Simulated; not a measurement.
**CrSBr: density, localisation and related maps**

Input file:

```
crystal:
  lattice:
    - [3.51069, 0.0, 0.0]
    - [0.0, 18.98492, 0.0]
    - [0.0, 0.0, 7.9162]
  atoms:
    - { symbol: Cr, position: [0.5, 0.0, 0.8787434], spin: 3.0 }
    - { symbol: Cr, position: [0.5, 0.25, 0.8787434], spin: 3.0 }
    - { symbol: Cr, position: [0.5, 0.5, 0.8787434], spin: 3.0 }
    - { symbol: Cr, position: [0.5, 0.75, 0.8787434], spin: 3.0 }
    - { symbol: Cr, position: [0.0, 0.125, 0.1212566], spin: 3.0 }
    - { symbol: Cr, position: [0.0, 0.375, 0.1212566], spin: 3.0 }
    - { symbol: Cr, position: [0.0, 0.625, 0.1212566], spin: 3.0 }
    - { symbol: Cr, position: [0.0, 0.875, 0.1212566], spin: 3.0 }
    - { symbol: S, position: [0.5, 0.125, 0.92950143] }
    - { symbol: S, position: [0.5, 0.375, 0.92950143] }
    - { symbol: S, position: [0.5, 0.625, 0.92950143] }
    - { symbol: S, position: [0.5, 0.875, 0.92950143] }
    - { symbol: S, position: [0.0, 0.0, 0.07049857] }
    - { symbol: S, position: [0.0, 0.25, 0.07049857] }
    - { symbol: S, position: [0.0, 0.5, 0.07049857] }
    - { symbol: S, position: [0.0, 0.75, 0.07049857] }
    - { symbol: Br, position: [0.0, 0.0, 0.66595786] }
    - { symbol: Br, position: [0.0, 0.25, 0.66595786] }
    - { symbol: Br, position: [0.0, 0.5, 0.66595786] }
    - { symbol: Br, position: [0.0, 0.75, 0.66595786] }
    - { symbol: Br, position: [0.5, 0.125, 0.33404214] }
    - { symbol: Br, position: [0.5, 0.375, 0.33404214] }
    - { symbol: Br, position: [0.5, 0.625, 0.33404214] }
    - { symbol: Br, position: [0.5, 0.875, 0.33404214] }
magnetization:
  spin_polarized: true
scf:
  occupations: { method: gaussian, width: 0.02 }
output:
  forces: true
  stress: true
  populations: true
  write_density: true
  write_potential: true
  elf: true
  volumetric_format: npy
hamiltonian:
  xc: pbesol
kpoints:
  mp_grid: { grid: [8, 2, 3] }
```

Launched as:

```sh
dft run input.yaml --threads 4 --pin off --max-ram 9216MiB --backend cpu --events-out ev --progress --plain --runs-dir out
```

Space group Pmmn; a structure from a database of computed crystals, not necessarily the ambient phase; not relaxed (largest force 0.8 eV/Å); computed pressure about 2 GPa in this cell; spin-polarised.

The calculation used an electronic-structure code, DFT PBEsol, scalar-relativistic, plane waves, PAW.

In a PAW calculation such maps are meaningful between the atoms, not at the nuclei.

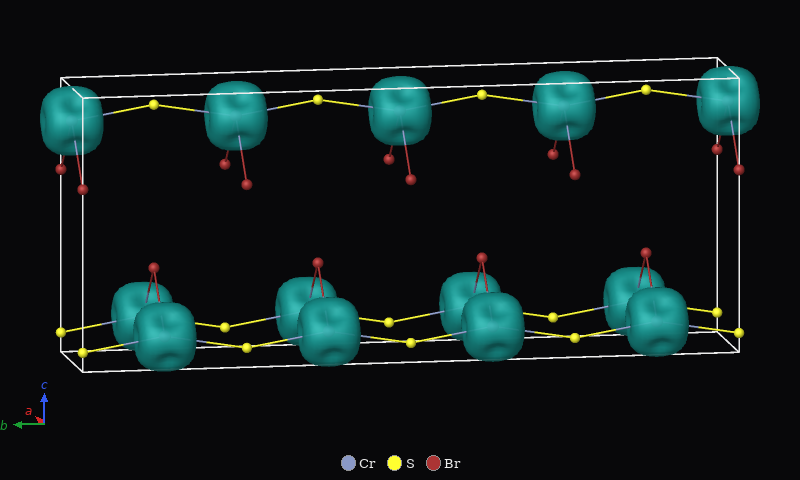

Figure 1. Isosurface of the spin density (up minus down) at +0.15 e/Å³ (teal), seen at an oblique angle. Sticks mark near contacts.

**Which atoms carry the moments, and with what signs?**

The spin density sits on Cr: +2.6 μB (×8) in one cell of 24 atoms, with smaller moments on S (up to −0.07 μB): parallel moments (a ferromagnetic arrangement) in this solution. The cell of the calculation (24 atoms) carries 24.0 μB of net spin moment.

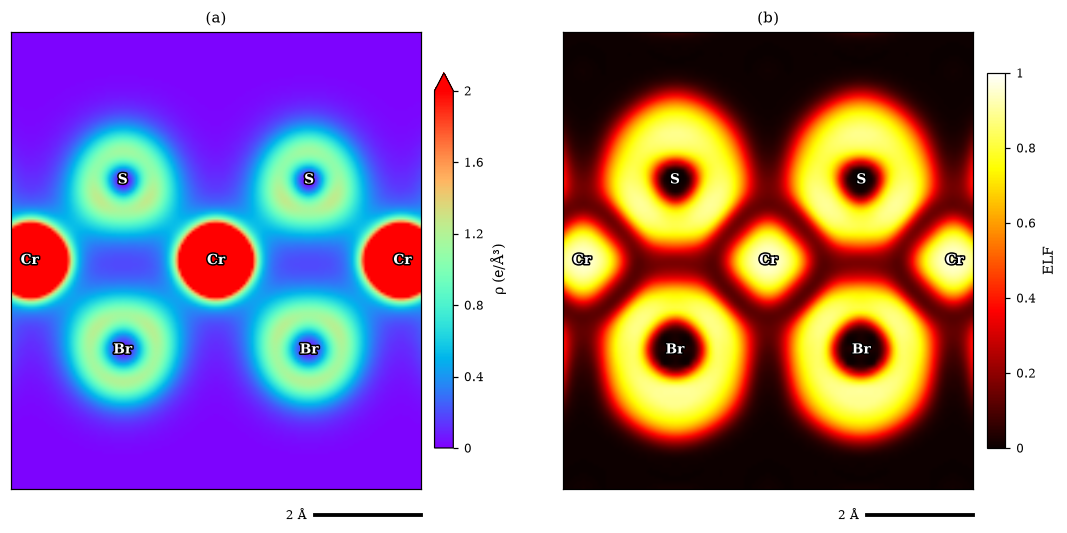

Figure 2. (a) valence charge density (pseudo); (b) electron localisation function on the (010) plane of the calculation cell.

**What do the fields say about this system?**

Atoms in the plane: Cr, S and Br.
Cr–S (2.32 Å): ρ is about 0.57 e/Å³ halfway; the ELF peaks at about 0.90 in the valence shell of S, 0.8 Å from its nucleus, and is about 0.55 at the midpoint.
Cr–Br (2.43 Å): ρ at the midpoint is about 0.49 e/Å³, with its minimum of 0.44 e/Å³ about 1.1 Å from Cr; the ELF is about 0.55 at the midpoint.
Between the atoms the lowest density in this plane is 0.008 e/Å³.
The features right at Cr lie inside the PAW spheres, where the map follows smoothed inner orbitals and isn't to be read closely.

**Does the calculation give a band gap?**

It is gapped, with a Kohn–Sham gap of 0.25 eV on the k-point mesh (the band edges may lie off the mesh, which would make the gap smaller).

Run time: the PBEsol single point behind this (24 atoms in its input) needed 73 s of wall time on 4 threads of Intel Xeon Platinum 8375C (Ice Lake), with a peak memory of 3.2 GiB. The host was shared, so the time is rough. The program was a development build.
